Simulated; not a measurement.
# V_N (site 1) (+1) in a 120-atom cell of Be3N2 (P6_3/mmc)

Aim: the structure, spin and electronic states of V_N (site 1) in Be3N2 (P6_3/mmc) with charge +1. The model is a cell of 120 host atoms with 1 N taken out.

Program: an electronic-structure code. Level of theory: plane-wave PAW DFT, PBEsol; relaxation and single points of a defect supercell at fixed charge in a uniform background. Results are calculated unless marked as measured.

## Step 1: Set-up

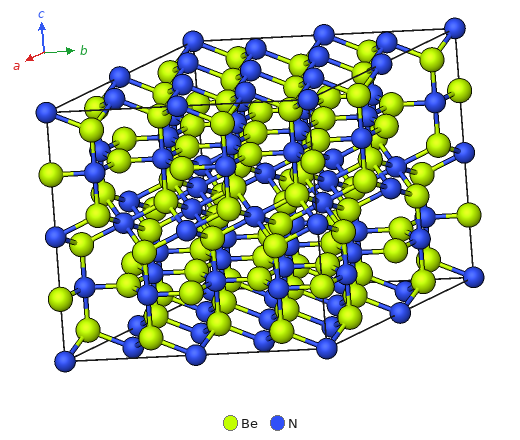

The starting structure, seen slightly off an axis (beryllium green, nitrogen blue). Some periodic images of atoms are drawn too.

The cell holds 119 atoms: 72 Be and 47 N. Cell: a = 9.829 Å, b = 9.829 Å, c = 9.710 Å, α = 90.0°, β = 90.0°, γ = 120.0°. It derives from Be3N2 (space group P6_3/mmc). Nearest the centre at fractional (0.500, 0.500, 0.500): Be42 at 1.81 Å, Be95 at 1.81 Å, Be94 at 1.81 Å, Be70 at 1.81 Å, Be101 at 1.81 Å, Be6 at 1.81 Å, Be103 at 2.43 Å, Be106 at 2.43 Å. The cell carries charge +1.

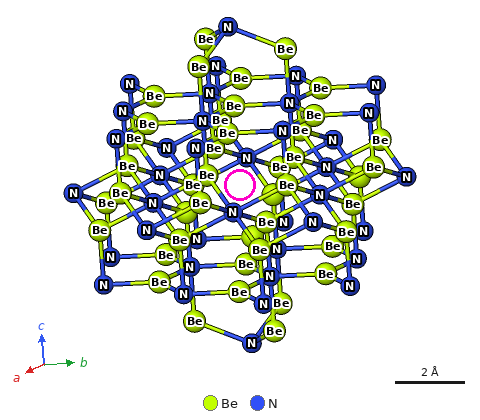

The atoms within 5 Å of the centre. A ring marks the centre wherever it is empty.

Screening for the image-charge correction: ε∞ = (4.54, 4.54, 5.47), ε0 = (11.71, 11.71, 32.82), from a response run on this crystal (DFPT, PBEsol) at that run's own cell.

The cell's shortest repeat is 9.7 Å.

## Step 2: Relaxing the atoms, PBEsol

Each atom starts 0.05 Å or so off its site in a random direction: a symmetric start keeps its symmetry, and would miss off-centre moves and Jahn–Teller distortions. Forces are taken at one point at (¼, ¼, ¼). The cell holds 1 electron fewer than the neutral one, with a uniform background that keeps it neutral on the whole.

qp1.relax/input.yaml

```yaml
crystal:
  lattice:
    - [4.25594168, 2.45716908, 0.0]
    - [-4.25594168, 2.45716908, 0.0]
    - [0.0, 0.0, 9.71005664]
  atoms:
    - { symbol: Be, position: [0.0, 0.66666667, 0.07824696] }
    - { symbol: Be, position: [0.33333333, 0.33333333, 0.07824696] }
    - { symbol: Be, position: [0.66666667, 0.0, 0.07824696] }
    - { symbol: Be, position: [0.0, 0.33333333, 0.57824696] }
    - { symbol: Be, position: [0.33333333, 0.0, 0.57824696] }
    - { symbol: Be, position: [0.66666667, 0.66666667, 0.57824696] }
    - { symbol: Be, position: [0.0, 0.33333333, 0.92175304] }
    - { symbol: Be, position: [0.33333333, 0.0, 0.92175304] }
    - { symbol: Be, position: [0.66666667, 0.66666667, 0.92175304] }
    - { symbol: Be, position: [0.0, 0.66666667, 0.42175304] }
    - { symbol: Be, position: [0.33333333, 0.33333333, 0.42175304] }
    - { symbol: Be, position: [0.66666667, 0.0, 0.42175304] }
    - { symbol: Be, position: [0.0, 0.0, 0.25] }
    - { symbol: Be, position: [0.33333333, 0.66666667, 0.25] }
    - { symbol: Be, position: [0.66666667, 0.33333333, 0.25] }
    - { symbol: Be, position: [0.0, 0.0, 0.75] }
    - { symbol: Be, position: [0.33333333, 0.66666667, 0.75] }
    - { symbol: Be, position: [0.66666667, 0.33333333, 0.75] }
    - { symbol: "N", position: [0.0, 0.0, 0.0] }
    - { symbol: "N", position: [0.33333333, 0.66666667, 0.0] }
    - { symbol: "N", position: [0.66666667, 0.33333333, 0.0] }
    - { symbol: "N", position: [0.0, 0.0, 0.5] }
    - { symbol: "N", position: [0.33333333, 0.66666667, 0.5] }
    - { symbol: "N", position: [0.66666667, 0.33333333, 0.5] }
    - { symbol: "N", position: [0.0, 0.66666667, 0.25] }
    - { symbol: "N", position: [0.33333333, 0.33333333, 0.25] }
    - { symbol: "N", position: [0.66666667, 0.0, 0.25] }
    - { symbol: "N", position: [0.0, 0.33333333, 0.75] }
    - { symbol: "N", position: [0.33333333, 0.0, 0.75] }
    - { symbol: "N", position: [0.66666667, 0.66666667, 0.75] }
  supercell: [2, 2, 1]
  defects: [{ vacancy: 111 }]
total_charge: 1
basis:
  ecutwfc: 420
  xc_grid: 2
hamiltonian:
  xc: pbesol
kpoints:
  mp_grid: { grid: [1, 1, 1], shift: [0.25, 0.25, 0.25] }
scf:
  occupations: { method: fixed }
  max_iter: 100
output:
  forces: true
  charged_corrections:
    epsilon: [4.54, 4.54, 5.47]
    static_epsilon: [11.71, 11.71, 32.82]
relax:
  f_tol: 0.02
  max_steps: 80
  random_displacement: { amplitude: 0.05, seed: 2717 }
checkpoint:
  write: "../qp1.relax.run"
  compress: false
  write_wavefunctions: true
  write_every: 100000
```

Command:

```bash
dft run input.yaml --threads 4 --pin off --max-ram 7536MiB --backend cpu --events-out ev --progress --plain --runs-dir out
```

Numbers of over 12 decimals in the logs are rounded to 6 here.

The program printed:

```text
[... repeated set-up lines and file paths are left out, and long positions are rounded to six places ...]
Engine: dft, aarch64-unknown-linux-gnu
Pseudopotentials: kind: paw
Pseudopotential: Be, paw, valence charge 2, recommended cutoff 420 eV (normal), Be.paw
Pseudopotential: N, paw, valence charge 5, recommended cutoff 420 eV (normal), N.paw
Functional definition: PBEsol
  exchange = pbesol_x
  correlation = pbesol_c
Crystal: 119 atoms, lattice volume = 812.349 Å³
Basis set: ecut = 420 eV, 15933 PW (Γ), exchange–correlation on 144×144×144 points (8 copies of the dense FFT grid, shifted against one another)
Bands: 308, of which v1, the nominal top of the filled ones, is band 189 counted from 1 (188 counted from 0)
Symmetry: 1 space group operations
k-points: 1
Non-local potential: Be, projectors of the file, l = 0: 2, l = 1: 2, l = 2: 1
Non-local potential: N, projectors of the file, l = 0: 2, l = 1: 2, l = 2: 1
PAW form: soft (Blöchl's): semilocal exchange-correlation on the pseudo side does not see the compensation charge
PAW frozen core: Be, regenerated for the run's functional, and the local potential with it (the file was generated under x = pbe(κ = 0.804, μ = 0.219515), c = pbe(β = 0.066725))
PAW frozen core: N, regenerated for the run's functional, and the local potential with it (the file was generated under x = pbe(κ = 0.804, μ = 0.219515), c = pbe(β = 0.066725))
PAW one-centre angular grid: Be, 110 points (default); XC on 64 Gauss nodes
PAW one-centre angular grid: N, 110 points (default); XC on 64 Gauss nodes
Initial density: superposition of atomic densities (neutral atoms scaled as one to the charged cell's electrons: chi_scale 0, normalization atom), corrected by the library's trained network
Initial wavefunctions: pseudopotential atomic-orbital guess
Functional: x = pbesol(κ = 0.804, μ = 0.123457), c = pbesol(β = 0.046)
SCF iter   1: F=—  HF=-24430.665263 eV  |F-HF|=—  |Δ(HF+E_count)|=         —  Δρ=6.32e-3  dr2=8.87e-1  ethr=1.77e-3  ⟨swp⟩=6.0  Hψ=1298  notcnv=0  defer=116
preconditioner: auto → Resta (q_TF=auto, 2.402 Å⁻¹)  ε∞=3.7  [insulator: Δε(μ)=3.597 eV  Ē_g=15.353 eV  n_scr=198 (ndim 8)  ℏωp=25.3 eV  f_vac=0.000  ε∞_Penn≈3.7]
SCF iter   2: F=—  HF=-24430.454904 eV  |F-HF|=—  |Δ(HF+E_count)|=   2.10e-1  Δρ=2.51e-3  dr2=1.46e-1  ethr=2.35e-4  ⟨swp⟩=3.0  Hψ=445  notcnv=0  defer=117
SCF iter   3: F=—  HF=-24430.408503 eV  |F-HF|=—  |Δ(HF+E_count)|=   4.64e-2  Δρ=1.11e-3  dr2=1.24e-2  ethr=3.86e-5  ⟨swp⟩=3.0  Hψ=341  notcnv=0  defer=117
SCF iter   4: F=—  HF=-24430.404317 eV  |F-HF|=—  |Δ(HF+E_count)|=   4.19e-3  Δρ=3.92e-4  dr2=1.24e-3  ethr=3.29e-6  ⟨swp⟩=3.0  Hψ=383  notcnv=0  defer=117
SCF iter   5: F=—  HF=-24430.403971 eV  |F-HF|=—  |Δ(HF+E_count)|=   3.47e-4  Δρ=1.13e-4  dr2=9.02e-5  ethr=3.27e-7  ⟨swp⟩=2.0  Hψ=452  notcnv=0  defer=117
SCF iter   6: F=-24430.403952 eV  HF=-24430.403952 eV  |F-HF|=1.51e-7  |Δ(HF+E_count)|=   1.83e-5  Δρ=3.16e-5  dr2=5.47e-6  ethr=2.65e-9  ⟨swp⟩=4.0  Hψ=816  notcnv=0
SCF 1 converged in 6 iterations: F = -24430.403952 eV  dr2 = 5.47e-6
  greatest PAW one-centre occupation: 0.789 electrons in one spin orbital (limit 2), on the N atom at site 87 (counted from 0), in its partial waves of l = 0
relax step   1: F+E_penalty+E_count = -24430.40395217 eV  Δ(F+E_penalty+E_count) = +0.000e0 eV  max|allowed force component| = 2.367e0 eV/Å  Δτ_max = 0.0000 Å  (6 SCF iters, dr2 threshold 1.00e-5 eV, accepted)
[... the SCF cycles and remarks between the steps are left out from here to the last step ...]
relax step   2: F+E_penalty+E_count = -24432.60115221 eV  Δ(F+E_penalty+E_count) = -2.197e0 eV  max|allowed force component| = 1.269e0 eV/Å  Δτ_max = 0.1164 Å  (5 SCF iters, dr2 threshold 1.00e-4 eV, accepted)
relax step   3: F+E_penalty+E_count = -24433.49184299 eV  Δ(F+E_penalty+E_count) = -8.907e-1 eV  max|allowed force component| = 1.033e-1 eV/Å  Δτ_max = 0.1135 Å  (6 SCF iters, dr2 threshold 1.00e-4 eV, accepted)
relax step   4: F+E_penalty+E_count = -24433.49909965 eV  Δ(F+E_penalty+E_count) = -7.257e-3 eV  max|allowed force component| = 3.813e-2 eV/Å  Δτ_max = 0.0184 Å  (6 SCF iters, dr2 threshold 6.67e-7 eV, accepted)
relax step   5: F+E_penalty+E_count = -24433.49954597 eV  Δ(F+E_penalty+E_count) = -4.463e-4 eV  max|allowed force component| = 2.961e-2 eV/Å  Δτ_max = 0.0069 Å  (5 SCF iters, accepted)
SCF iter   1: F=—  HF=-24433.498581 eV  |F-HF|=—  |Δ(HF+E_count)|=         —  Δρ=1.37e-4  dr2=2.41e-4  ethr=3.80e-7  ⟨swp⟩=4.0  Hψ=571  notcnv=0  defer=117
SCF iter   2: F=—  HF=-24433.498522 eV  |F-HF|=—  |Δ(HF+E_count)|=   5.92e-5  Δρ=6.54e-5  dr2=4.74e-5  ethr=6.38e-8  ⟨swp⟩=1.0  Hψ=316  notcnv=0  defer=114
SCF iter   3: F=—  HF=-24433.499641 eV  |F-HF|=—  |Δ(HF+E_count)|=   1.12e-3  Δρ=2.15e-5  dr2=3.88e-6  ethr=1.25e-8  ⟨swp⟩=2.0  Hψ=357  notcnv=0  defer=114
SCF iter   4: F=—  HF=-24433.499640 eV  |F-HF|=—  |Δ(HF+E_count)|=   9.53e-7  Δρ=5.92e-6  dr2=2.25e-7  ethr=1.03e-9  ⟨swp⟩=2.0  Hψ=379  notcnv=0  defer=114
SCF iter   5: F=-24433.499640 eV  HF=-24433.499640 eV  |F-HF|=5.03e-9  |Δ(HF+E_count)|=   4.42e-8  Δρ=1.12e-6  dr2=8.67e-9  ethr=2.65e-11  ⟨swp⟩=3.0  Hψ=690  notcnv=0
SCF 6 converged in 5 iterations: F = -24433.499640 eV  dr2 = 8.67e-9
relax step   6: F+E_penalty+E_count = -24433.49963984 eV  Δ(F+E_penalty+E_count) = -9.387e-5 eV  max|allowed force component| = 1.110e-2 eV/Å  Δτ_max = 0.0027 Å  (5 SCF iters, accepted)
NSCF: frozen V_eff on 1 k-points
the band table was solved once a step of the walk had ended and its energy, with any forces and stress, was formed, with the checks that follow a solve (1648 applications of the Hamiltonian). They found nothing against the state; [...]
SCF converged after 5 iterations
Free energy (F): -24433.499640 eV
Harris-Foulkes:  -24433.499640 eV  (|F-HF|=5.03e-9)
Internal energy: -24433.499640 eV  (E = F + TS)
E sigma→0 (E₀):  -24433.499640 eV
Fermi energy:    8.155361 eV
--- Per-component energies (eV) ---
  E_band       = 628.170160
  E_kinetic    = 7819.338375
  E_local      = -9851.189160  (includes V_loc(G=0)·N_el)
  E_nonlocal   = 2473.447041
  E_hartree    = 3175.317555
  E_xc         = -4264.333751
  E_vxc        = -5142.286781  (∫ρ·V_xc dr)
  E_paw        = -9897.788434  (= ΣΔE_a)
  E_vpaw       = -1021.778710  (= ΣTr[D̂ρ^β])
  E_aug_tail   = 0.004544  (compensation charges beyond the density's cutoff)
  E_ewald      = -13890.302710
  E_core_change = 2.006900  (= ΣΔE_core)
  E_smearing   = -0.000000  (= −TS)
  E_closure    = 0.000000  (closes the sum)
  E_deformation_potential = 18.551368  (in the stress; not in F)
  Σ components = -24433.499640   (vs F -24433.499640, Δ=0.00e0)
--- Forces (eV/Å), atoms counted from 1 ---
  atom   1  Be    -0.00136065    -0.00027867     0.00150016
  atom   2  Be     0.00023672    -0.00071647     0.00010391
  [... 3 atoms left out ...]
  atom   6  Be     0.00038341     0.00039423    -0.00080393
  [... 35 atoms left out ...]
  atom  42  Be     0.00025455    -0.00239420    -0.00082051
  [... 11 atoms left out ...]
  atom  54  N      0.00411160     0.00156517     0.00042933
  [... 15 atoms left out ...]
  atom  70  Be    -0.00080385     0.00118568    -0.00032110
  [... 12 atoms left out ...]
  atom  83  N     -0.00645694    -0.00048987    -0.00012396
  [... 10 atoms left out ...]
  atom  94  Be    -0.00169203    -0.00015016     0.00110581
  atom  95  Be     0.00075874     0.00066148     0.00117851
  [... 5 atoms left out ...]
  atom 101  Be     0.00077338     0.00018662    -0.00138540
  [... 1 atom left out ...]
  atom 103  Be     0.00016987    -0.00034999     0.00157116
  [... 2 atoms left out ...]
  atom 106  Be     0.00028209     0.00008685    -0.00136620
  [... 13 atoms left out ...]
  max |Σ_I F_I| component: 3.10e-5 eV/Å
--- Charged-cell corrections in eV (Makov–Payne, q = +1.000 e, ε = [11.710, 11.710, 32.820]) ---
  F (periodic)     = -24433.499640  (uncorrected; the corrections below are reported, never added to it)
  E_corr1          = +0.124288  (monopole, q²α_M/2ε̄L, of the cell on which ε is isotropic)
  F Makov-Payne    = -24433.375352  (F + E_corr1; no measured alignment; for a localised charge, not one spread in a band: unchecked)
  no potential alignment in this run, which stands beside a crystal: run the host's input off dft write-host-input, and read the two finished runs by dft place-levels (neither reads a slab, a wire or a sheet, whose cell leaves a vacuum)
--- Band table (eV) ---
  k-point 0: bands = ["-8.2689", "-8.0085", "-7.9888", "-7.9032", [... 300 left out ...] "19.3679", "19.4005", "19.4169", "19.4280"]
--- Relaxed structure (6 steps of the walk, 6 accepted, 0 SCFs on fresh bases) ---
  F+E_penalty+E_count = -24433.49963984 eV   max|allowed force component| = 1.110e-2 eV/Å
  atoms:
    - { symbol: Be, position: [0.000231, 0.333460, 0.077546] }
    - { symbol: Be, position: [0.167324, 0.167241, 0.076746] }
    [... 3 atoms left out ...]
    - { symbol: Be, position: [0.320615, 0.320541, 0.579733] }
    [... 35 atoms left out ...]
    - { symbol: Be, position: [0.320811, 0.500386, 0.419783] }
    [... 11 atoms left out ...]
    - { symbol: N, position: [0.334335, 0.666260, 0.499740] }
    [... 15 atoms left out ...]
    - { symbol: Be, position: [0.500435, 0.320593, 0.419769] }
    [... 12 atoms left out ...]
    - { symbol: N, position: [0.666395, 0.334208, 0.499709] }
    [... 10 atoms left out ...]
    - { symbol: Be, position: [0.500296, 0.679798, 0.579646] }
    - { symbol: Be, position: [0.679967, 0.500157, 0.579630] }
    [... 5 atoms left out ...]
    - { symbol: Be, position: [0.680075, 0.679945, 0.419716] }
    [... 1 atom left out ...]
    - { symbol: Be, position: [0.500365, 0.500236, 0.257283] }
    [... 2 atoms left out ...]
    - { symbol: Be, position: [0.500364, 0.500245, 0.742149] }
    [... 13 atoms left out ...]
```

Wall time 82 s (4 threads of Arm Neoverse V1, shared host); peak memory 1.7 GiB.

The steps of the relaxation:

| step | energy less that of the first step (eV) | largest force component (eV/Å) |
| --- | --- | --- |
| 1 | 0.0000 | 2.3674 |
| 2 | -2.1972 | 1.2690 |
| 3 | -3.0879 | 0.1033 |
| 4 | -3.0951 | 0.0381 |
| 5 | -3.0956 | 0.0296 |
| 6 | -3.0957 | 0.0111 |

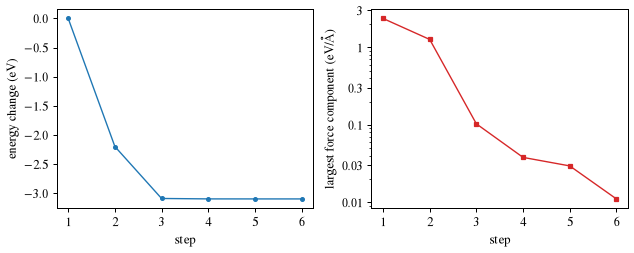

Energy and largest force along the relaxation.

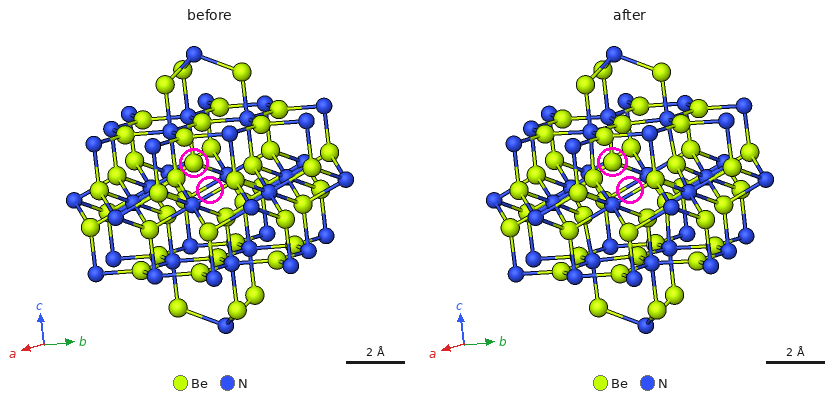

Before and after: the atoms that start within 5 Å of the centre. Be6, which moves most, is ringed if it is among them. A ring with no atom in it marks the empty centre.

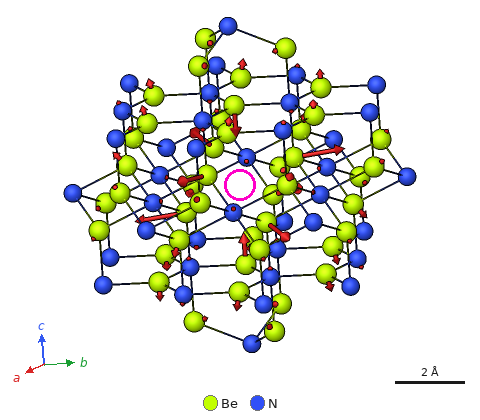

Displacements in the relaxation from the typed sites near the centre, exaggerated, the mean shift taken out; the longest in the cell stands for 0.13 Å. A ring marks the centre wherever it is empty.

The atoms that moved most (Å, from the sites as typed, ahead of the random displacement, the mean shift of all atoms taken out):

| atom | dx | dy | dz | length |
| --- | --- | --- | --- | --- |
| Be6 | 0.000 | -0.128 | 0.017 | 0.129 |
| Be101 | 0.000 | 0.128 | -0.017 | 0.129 |
| Be70 | 0.111 | -0.063 | -0.016 | 0.129 |
| Be95 | 0.111 | 0.063 | 0.016 | 0.129 |
| Be42 | -0.111 | -0.063 | -0.016 | 0.128 |
| Be94 | -0.110 | 0.063 | 0.016 | 0.128 |
| Be103 | 0.000 | 0.000 | 0.074 | 0.074 |
| Be106 | 0.000 | 0.000 | -0.073 | 0.073 |

The largest force component ends at 0.0111 eV/Å, within the tolerance of 0.02 eV/Å. The energy fell by 3.10 eV, counted from the randomly displaced start.

Neighbours of the ideal centre at the end:

| atom | distance (Å) |
| --- | --- |
| Be6 | 1.926 |
| Be42 | 1.927 |
| Be94 | 1.928 |
| Be70 | 1.930 |
| Be95 | 1.930 |
| Be101 | 1.933 |
| Be106 | 2.351 |
| Be103 | 2.357 |

(Continued in part 2 of 2.)

[Logs are printed without paths, hosts, clocks, repeated set-up lines and the standing remarks that a program may print on its own settings, such as how far it seeks lower states.]

[Hosts, paths, dates, database ids (printed as entryN), source tags and the programs' standing remarks are cut or masked in the printed files.]

[A defect's name tells the site on which it was built; relaxed atoms can leave that site.]

[For some hosts the program warned that the k-mesh of the response run may be too coarse for force constants and the static dielectric constant; such warnings are not shown here.]
